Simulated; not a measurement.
**SiNH3 (triplet): trial inputs and their diagnosis at distance N1–H4 along a hydrogen transfer = 1.012 Å**

1 input is run for SiNH3 (triplet) as typed; the log has to tell whether the result can be used and what must change.

The runs use an electronic-structure code, Gaussian basis; the settings change from run to run.

8 further runs of the same task are left out: 2 for a mislabelled method, 3 that didn't finish, 3 set aside as unsound or not needed.

### Step 1. What is computed

The geometry derives from fragments relaxed apart (PBE0/def2-TZVP) and kept rigid, so it is no stationary point. A hydrogen atom is moved between rigid fragments.

5 atoms, charge 0, spin multiplicity 3.

Atoms are counted from 1 here; the program's logs count them from 0.

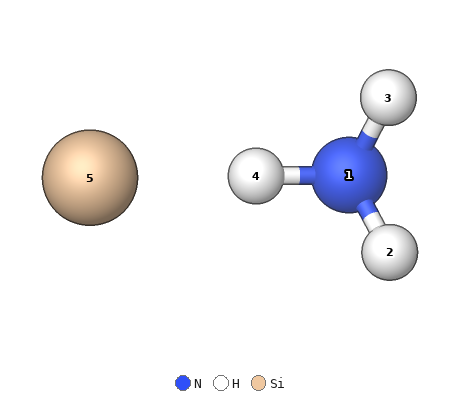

The structure; nitrogen blue, hydrogen white, silicon light orange; atoms are numbered from 1 in the order of the file.

### Step 2. Try 1

in.yaml

```yaml
crystal:
  periodic: [false, false, false]
  atoms:
    - {symbol: N, position_ang: [-1.765457, -0.012635, -0.019666]}
    - {symbol: H, position_ang: [-2.062737, 0.955198, -0.019665]}
    - {symbol: H, position_ang: [-2.062737, -0.414934, 0.860594]}
    - {symbol: H, position_ang: [-0.752997, -0.012635, -0.019666]}
    - {symbol: Si, position_ang: [1.055543, -0.012634, -0.019666]}
basis:
  gaussian: {orbitals: cc-pVDZ}
magnetization: {spin_polarized: false, initial_magnetization: 2}
hamiltonian: {pseudopotentials: {relativity: scalar}}
correlation: {method: mp2, frozen_orbitals: {"N": 0}}
scf: {omitted_lower_state_checks: [cluster_reference]}
```

The run is started by

```
$ dft run in.yaml --threads 1 --pin off --events-out ev --progress --plain --max-ram 2393MiB
```

What it wrote:

```text
Functional definition: HF
  name "HF"
  cite "Fock, Z. Phys. 61, 126 (1930) doi:10.1007/BF01340294"
  parent pbe
  exchange = exact_x
  correlation = 0
these checks for a lower state are left out or cut short: cluster_reference
Error: "frozen_orbitals" has no count for H
```

It took 0.03 s on 1 thread of Arm Neoverse V1, shared host.

What is wrong: The run was refused. The frozen-orbital counts are incomplete or too large. Fix: leave frozen_orbitals out, or give each element a count that its core has.

### Step 3. Summary

| try | level | ended | cause | time |
| --- | --- | --- | --- | --- |
| 1 | MP2 on ROHF/cc-pVDZ | refused | the frozen-orbital counts are incomplete or too large | 0.03 s |

1 refused.
